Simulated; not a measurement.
# GaC (quartet): wB97M-V, B2PLYP over vertical spin and charge gaps, def2-QZVPP

How well do these functionals follow the top wave-function level for GaC (quartet) over vertical spin and charge gaps?

Method: def2-QZVPP, all electrons in the functionals, frozen cores in the correlation of double hybrids and RPA; program: unnamed code, Gaussian basis.

The runs, in order: wB97M-V, B2PLYP, at charge 0, quartet; charge 0, doublet; charge 0, sextet; charge 1, triplet; charge 1, quintet.

10 further runs of the same task are left out: 10 set aside as unsound or not needed.

### Step 1. The geometry

The geometry is a PBE0/def2-TZVP stationary point (not a proven minimum). No spin-orbit coupling is included. The filled d shell of Ga may be among the frozen orbitals whatever the setting's name suggests; the logs give the count.

2 atoms, charge 0, spin multiplicity 4.

Atoms are counted from 1 here; the program's logs count them from 0.

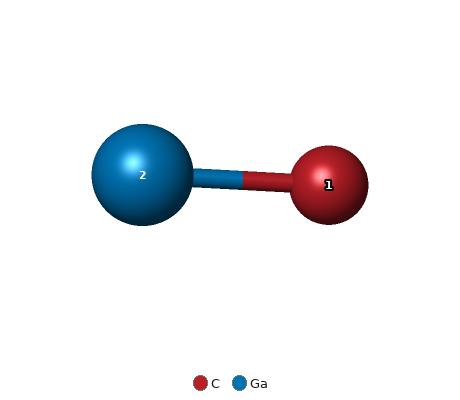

The geometry (carbon red, gallium blue); atoms are numbered from 1 in the order of the file.

Geometry (Å):

```
C     0.00000    0.00000    0.00000
Ga    0.00000    0.00000    2.00160
```

No dispersion term is added; wB97M-V holds VV10 nonlocal correlation.

The geometry shown and the zero of energy belong to the point charge 0, quartet. The yardstick, RCCSD(T), and other wave-function levels (R restricted, U unrestricted, valence and pair active spaces) come from earlier runs.

### Step 2. wB97M-V, charge 0, quartet

Contents of in.yaml:

```yaml
crystal:
  periodic: [false, false, false]
  atoms:
    - {symbol: C, position_ang: [0.000000, 0.000000, 0.000000]}
    - {symbol: Ga, position_ang: [0.000000, 0.000000, 2.001600]}
basis:
  gaussian: {orbitals: "def2-QZVPP.json"}
magnetization: {spin_polarized: true, initial_magnetization: 3}
hamiltonian: {xc: {name: wB97M-V}}
output: {orbitals: {seedname: orbitals}}
```

On the command line:

```bash
$ dft run in.yaml --threads 1 --pin off --events-out ev --progress --plain --max-ram 2393MiB
```

Log:

```text
Functional definition: wB97M-V
  name "wB97M-V"
  cite "Mardirossian & Head-Gordon, J. Chem. Phys. 144, 214110 (2016) doi:10.1063/1.4952647"
  cite "Becke, J. Chem. Phys. 107, 8554 (1997) doi:10.1063/1.475007"
  cite "Vydrov & Van Voorhis, J. Chem. Phys. 133, 244103 (2010) doi:10.1063/1.3521275"
  # Of w^i u^j: cxij and so on, Table III.
  parameter omega = 0.3/bohr
  parameter cx = 0.15
  parameter cx01 = 1.007
  parameter cx10 = 0.259
  parameter css00 = 0.443
  parameter css04 = -1.437
  parameter css10 = -4.535
  parameter css20 = -3.390
  parameter css43 = 4.278
  parameter cos00 = 1.000
  parameter cos10 = 1.358
  parameter cos20 = 2.924
  parameter cos21 = -8.812
  parameter cos60 = -1.390
  parameter cos61 = 9.142
  parameter b = 6.0
  parameter c = 0.01
  gx(w, u) = 1 - cx + cx01*u + cx10*w
  gss(w, u) = css00 + css04*u^4 + css10*w + css20*w^2 + css43*w^4*u^3
  gos(w, u) = cos00 + cos10*w + (cos20 + cos21*u)*w^2 + (cos60 + cos61*u)*w^6
  exchange = spin_sum(e_x_unif_sr(omega)*gx(b97_w, b97_u_x)) + cx*exact_x_sr(omega) + exact_x_lr(omega)
  correlation = spin_sum(e_c_pw_mod_same_spin*gss(b97_w, b97_u_same))
      + integral(e_c_pw_mod_opposite_spin*gos(b97_w_opposite, b97_u_opposite)) + vv10(b, c)
738 factors; their error is unknown
120 factors; integrals over basis functions are off by at most 1.3e-4 eV
mean field evaluation 1: about -53405.4798 eV, gradient 2.1e1 eV
mean field evaluation 2: about -53405.2208 eV, gradient 2.5e1 eV
mean field evaluation 4: about -53407.9298 eV, gradient 1.6e0 eV
mean field evaluation 8: about -53407.9618 eV, gradient 1.2e-1 eV
mean field evaluation 16: about -53408.0519 eV, gradient 7.5e-5 eV
mean field -53408.05193829 eV, -1962.7097074544 hartree, gradient 7.5e-5 eV, S^2 3.755969; 0 other end points of the search recorded, 0 dependent functions left out
reference -53408.05197528 eV, -1962.7097088135 hartree; 20, 17 occupied and 126, 129 virtual orbitals, 738 factors
Total energy: -53408.05197528 eV, -1962.7097088135 hartree
```

Run time: 12 s. Hardware: 1 thread of Arm Neoverse V1, shared host; peak memory 0.36 GiB.

From the report: ⟨S²⟩ of the determinant 3.756 (pure quartet: 3.75).

### Step 3. wB97M-V, charge 0, doublet

Changes to in.yaml since step 2:

```diff
@@ -7,3 +7,3 @@
   gaussian: {orbitals: "def2-QZVPP.json"}
-magnetization: {spin_polarized: true, initial_magnetization: 3}
+magnetization: {spin_polarized: true, initial_magnetization: 1}
 hamiltonian: {xc: {name: wB97M-V}}
```

The command is unchanged.

Log:

```text
Functional definition: wB97M-V
  name "wB97M-V"
  cite "Mardirossian & Head-Gordon, J. Chem. Phys. 144, 214110 (2016) doi:10.1063/1.4952647"
  cite "Becke, J. Chem. Phys. 107, 8554 (1997) doi:10.1063/1.475007"
  cite "Vydrov & Van Voorhis, J. Chem. Phys. 133, 244103 (2010) doi:10.1063/1.3521275"
  # Of w^i u^j: cxij and so on, Table III.
  parameter omega = 0.3/bohr
  parameter cx = 0.15
  parameter cx01 = 1.007
  parameter cx10 = 0.259
  parameter css00 = 0.443
  parameter css04 = -1.437
  parameter css10 = -4.535
  parameter css20 = -3.390
  parameter css43 = 4.278
  parameter cos00 = 1.000
  parameter cos10 = 1.358
  parameter cos20 = 2.924
  parameter cos21 = -8.812
  parameter cos60 = -1.390
  parameter cos61 = 9.142
  parameter b = 6.0
  parameter c = 0.01
  gx(w, u) = 1 - cx + cx01*u + cx10*w
  gss(w, u) = css00 + css04*u^4 + css10*w + css20*w^2 + css43*w^4*u^3
  gos(w, u) = cos00 + cos10*w + (cos20 + cos21*u)*w^2 + (cos60 + cos61*u)*w^6
  exchange = spin_sum(e_x_unif_sr(omega)*gx(b97_w, b97_u_x)) + cx*exact_x_sr(omega) + exact_x_lr(omega)
  correlation = spin_sum(e_c_pw_mod_same_spin*gss(b97_w, b97_u_same))
      + integral(e_c_pw_mod_opposite_spin*gos(b97_w_opposite, b97_u_opposite)) + vv10(b, c)
738 factors; their error is unknown
120 factors; integrals over basis functions are off by at most 1.3e-4 eV
mean field evaluation 1: about -53402.3120 eV, gradient 2.6e1 eV
mean field evaluation 2: about -53394.1446 eV, gradient 4.6e1 eV
mean field evaluation 4: about -53406.2729 eV, gradient 8.6e-1 eV
mean field evaluation 8: about -53406.3001 eV, gradient 1.6e-1 eV
mean field evaluation 16: about -53406.3951 eV, gradient 4.1e-3 eV
mean field evaluation 32: about -53406.5099 eV, gradient 8.1e-1 eV
mean field evaluation 64: about -53406.2345 eV, gradient 1.4e0 eV
mean field evaluation 96: about -53407.2245 eV, gradient 1.3e-1 eV
mean field -53407.25945607 eV, -1962.6805842699 hartree, gradient 3.4e-6 eV, S^2 1.763742; 6 other end points of the search recorded, 0 dependent functions left out
reference -53407.25949341 eV, -1962.6805856423 hartree; 19, 18 occupied and 127, 128 virtual orbitals, 738 factors
Total energy: -53407.25949341 eV, -1962.6805856423 hartree
```

Run time: 1.9 min. Hardware: 1 thread of Arm Neoverse V1, shared host; peak memory 0.5 GiB.

From the report: ⟨S²⟩ of the determinant 1.764 (pure doublet: 0.75). The determinant is far from a pure spin state, so its energy mixes those of several spin states (harmless only where they are near-degenerate, as at dissociation).

From charge 0, quartet: +18.3 kcal/mol.

### Step 4. wB97M-V, charge 0, sextet

Changes to in.yaml since step 3:

```diff
@@ -7,3 +7,3 @@
   gaussian: {orbitals: "def2-QZVPP.json"}
-magnetization: {spin_polarized: true, initial_magnetization: 1}
+magnetization: {spin_polarized: true, initial_magnetization: 5}
 hamiltonian: {xc: {name: wB97M-V}}
```

Same command.

Log:

```text
Functional definition: wB97M-V
  name "wB97M-V"
  cite "Mardirossian & Head-Gordon, J. Chem. Phys. 144, 214110 (2016) doi:10.1063/1.4952647"
  cite "Becke, J. Chem. Phys. 107, 8554 (1997) doi:10.1063/1.475007"
  cite "Vydrov & Van Voorhis, J. Chem. Phys. 133, 244103 (2010) doi:10.1063/1.3521275"
  # Of w^i u^j: cxij and so on, Table III.
  parameter omega = 0.3/bohr
  parameter cx = 0.15
  parameter cx01 = 1.007
  parameter cx10 = 0.259
  parameter css00 = 0.443
  parameter css04 = -1.437
  parameter css10 = -4.535
  parameter css20 = -3.390
  parameter css43 = 4.278
  parameter cos00 = 1.000
  parameter cos10 = 1.358
  parameter cos20 = 2.924
  parameter cos21 = -8.812
  parameter cos60 = -1.390
  parameter cos61 = 9.142
  parameter b = 6.0
  parameter c = 0.01
  gx(w, u) = 1 - cx + cx01*u + cx10*w
  gss(w, u) = css00 + css04*u^4 + css10*w + css20*w^2 + css43*w^4*u^3
  gos(w, u) = cos00 + cos10*w + (cos20 + cos21*u)*w^2 + (cos60 + cos61*u)*w^6
  exchange = spin_sum(e_x_unif_sr(omega)*gx(b97_w, b97_u_x)) + cx*exact_x_sr(omega) + exact_x_lr(omega)
  correlation = spin_sum(e_c_pw_mod_same_spin*gss(b97_w, b97_u_same))
      + integral(e_c_pw_mod_opposite_spin*gos(b97_w_opposite, b97_u_opposite)) + vv10(b, c)
738 factors; their error is unknown
120 factors; integrals over basis functions are off by at most 1.3e-4 eV
mean field evaluation 1: about -53401.7729 eV, gradient 1.9e1 eV
mean field evaluation 2: about -53402.3567 eV, gradient 2.0e1 eV
mean field evaluation 4: about -53403.3312 eV, gradient 8.4e-1 eV
mean field evaluation 8: about -53403.4313 eV, gradient 3.2e-2 eV
mean field evaluation 16: about -53403.4313 eV, gradient 1.6e-4 eV
mean field -53403.43133405 eV, -1962.5399033805 hartree, gradient 6.7e-5 eV, S^2 8.753437; 0 other end points of the search recorded, 0 dependent functions left out
reference -53403.43136960 eV, -1962.5399046869 hartree; 21, 16 occupied and 125, 130 virtual orbitals, 738 factors
Total energy: -53403.43136960 eV, -1962.5399046869 hartree
```

Wall time 14 s (1 thread of Arm Neoverse V1, shared host); peak memory 0.36 GiB.

From the report: ⟨S²⟩ of the determinant 8.753 (pure sextet: 8.75).

From charge 0, quartet: +106.6 kcal/mol.

### Step 5. wB97M-V, charge 1, triplet

Changes to in.yaml since step 4:

```diff
@@ -7,3 +7,4 @@
   gaussian: {orbitals: "def2-QZVPP.json"}
-magnetization: {spin_polarized: true, initial_magnetization: 5}
+total_charge: 1
+magnetization: {spin_polarized: true, initial_magnetization: 2}
 hamiltonian: {xc: {name: wB97M-V}}
```

The command is unchanged.

Log:

```text
Functional definition: wB97M-V
  name "wB97M-V"
  cite "Mardirossian & Head-Gordon, J. Chem. Phys. 144, 214110 (2016) doi:10.1063/1.4952647"
  cite "Becke, J. Chem. Phys. 107, 8554 (1997) doi:10.1063/1.475007"
  cite "Vydrov & Van Voorhis, J. Chem. Phys. 133, 244103 (2010) doi:10.1063/1.3521275"
  # Of w^i u^j: cxij and so on, Table III.
  parameter omega = 0.3/bohr
  parameter cx = 0.15
  parameter cx01 = 1.007
  parameter cx10 = 0.259
  parameter css00 = 0.443
  parameter css04 = -1.437
  parameter css10 = -4.535
  parameter css20 = -3.390
  parameter css43 = 4.278
  parameter cos00 = 1.000
  parameter cos10 = 1.358
  parameter cos20 = 2.924
  parameter cos21 = -8.812
  parameter cos60 = -1.390
  parameter cos61 = 9.142
  parameter b = 6.0
  parameter c = 0.01
  gx(w, u) = 1 - cx + cx01*u + cx10*w
  gss(w, u) = css00 + css04*u^4 + css10*w + css20*w^2 + css43*w^4*u^3
  gos(w, u) = cos00 + cos10*w + (cos20 + cos21*u)*w^2 + (cos60 + cos61*u)*w^6
  exchange = spin_sum(e_x_unif_sr(omega)*gx(b97_w, b97_u_x)) + cx*exact_x_sr(omega) + exact_x_lr(omega)
  correlation = spin_sum(e_c_pw_mod_same_spin*gss(b97_w, b97_u_same))
      + integral(e_c_pw_mod_opposite_spin*gos(b97_w_opposite, b97_u_opposite)) + vv10(b, c)
738 factors; their error is unknown
120 factors; integrals over basis functions are off by at most 1.3e-4 eV
mean field evaluation 1: about -53391.4353 eV, gradient 3.6e1 eV
mean field evaluation 2: about -53381.8935 eV, gradient 5.3e1 eV
mean field evaluation 4: about -53398.9268 eV, gradient 3.7e0 eV
mean field evaluation 8: about -53399.0535 eV, gradient 3.1e-1 eV
mean field evaluation 16: about -53399.1581 eV, gradient 2.4e-3 eV
mean field evaluation 32: about -53399.1581 eV, gradient 2.3e-5 eV
mean field -53399.15814890 eV, -1962.3828667228 hartree, gradient 2.3e-5 eV, S^2 2.128852; 1 other end points of the search recorded, 0 dependent functions left out
reference -53399.15819196 eV, -1962.3828683052 hartree; 19, 17 occupied and 127, 129 virtual orbitals, 738 factors
Total energy: -53399.15819196 eV, -1962.3828683052 hartree
```

It took 36 s on 1 thread of Arm Neoverse V1, shared host; peak memory 0.48 GiB.

From the report: ⟨S²⟩ of the determinant 2.129 (pure triplet: 2.00).

From charge 0, quartet: +205.1 kcal/mol.

### Step 6. wB97M-V, charge 1, quintet

Changes to in.yaml since step 5:

```diff
@@ -8,3 +8,3 @@
 total_charge: 1
-magnetization: {spin_polarized: true, initial_magnetization: 2}
+magnetization: {spin_polarized: true, initial_magnetization: 4}
 hamiltonian: {xc: {name: wB97M-V}}
```

Same command.

Log:

```text
Functional definition: wB97M-V
  name "wB97M-V"
  cite "Mardirossian & Head-Gordon, J. Chem. Phys. 144, 214110 (2016) doi:10.1063/1.4952647"
  cite "Becke, J. Chem. Phys. 107, 8554 (1997) doi:10.1063/1.475007"
  cite "Vydrov & Van Voorhis, J. Chem. Phys. 133, 244103 (2010) doi:10.1063/1.3521275"
  # Of w^i u^j: cxij and so on, Table III.
  parameter omega = 0.3/bohr
  parameter cx = 0.15
  parameter cx01 = 1.007
  parameter cx10 = 0.259
  parameter css00 = 0.443
  parameter css04 = -1.437
  parameter css10 = -4.535
  parameter css20 = -3.390
  parameter css43 = 4.278
  parameter cos00 = 1.000
  parameter cos10 = 1.358
  parameter cos20 = 2.924
  parameter cos21 = -8.812
  parameter cos60 = -1.390
  parameter cos61 = 9.142
  parameter b = 6.0
  parameter c = 0.01
  gx(w, u) = 1 - cx + cx01*u + cx10*w
  gss(w, u) = css00 + css04*u^4 + css10*w + css20*w^2 + css43*w^4*u^3
  gos(w, u) = cos00 + cos10*w + (cos20 + cos21*u)*w^2 + (cos60 + cos61*u)*w^6
  exchange = spin_sum(e_x_unif_sr(omega)*gx(b97_w, b97_u_x)) + cx*exact_x_sr(omega) + exact_x_lr(omega)
  correlation = spin_sum(e_c_pw_mod_same_spin*gss(b97_w, b97_u_same))
      + integral(e_c_pw_mod_opposite_spin*gos(b97_w_opposite, b97_u_opposite)) + vv10(b, c)
738 factors; their error is unknown
120 factors; integrals over basis functions are off by at most 1.3e-4 eV
mean field evaluation 1: about -53391.4431 eV, gradient 3.2e1 eV
mean field evaluation 2: about -53390.0879 eV, gradient 3.6e1 eV
mean field evaluation 4: about -53397.2261 eV, gradient 2.9e0 eV
mean field evaluation 8: about -53397.2704 eV, gradient 1.4e-1 eV
mean field evaluation 16: about -53397.3611 eV, gradient 1.0e-4 eV
mean field -53397.36106165 eV, -1962.3168249844 hartree, gradient 4.0e-5 eV, S^2 6.003829; 0 other end points of the search recorded, 0 dependent functions left out
reference -53397.36110339 eV, -1962.3168265181 hartree; 20, 16 occupied and 126, 130 virtual orbitals, 738 factors
Total energy: -53397.36110339 eV, -1962.3168265181 hartree
```

Run time: 13 s. Hardware: 1 thread of Arm Neoverse V1, shared host; peak memory 0.36 GiB.

From the report: ⟨S²⟩ of the determinant 6.004 (pure quintet: 6.00).

From charge 0, quartet: +246.5 kcal/mol.

[end of part 1 of 2]
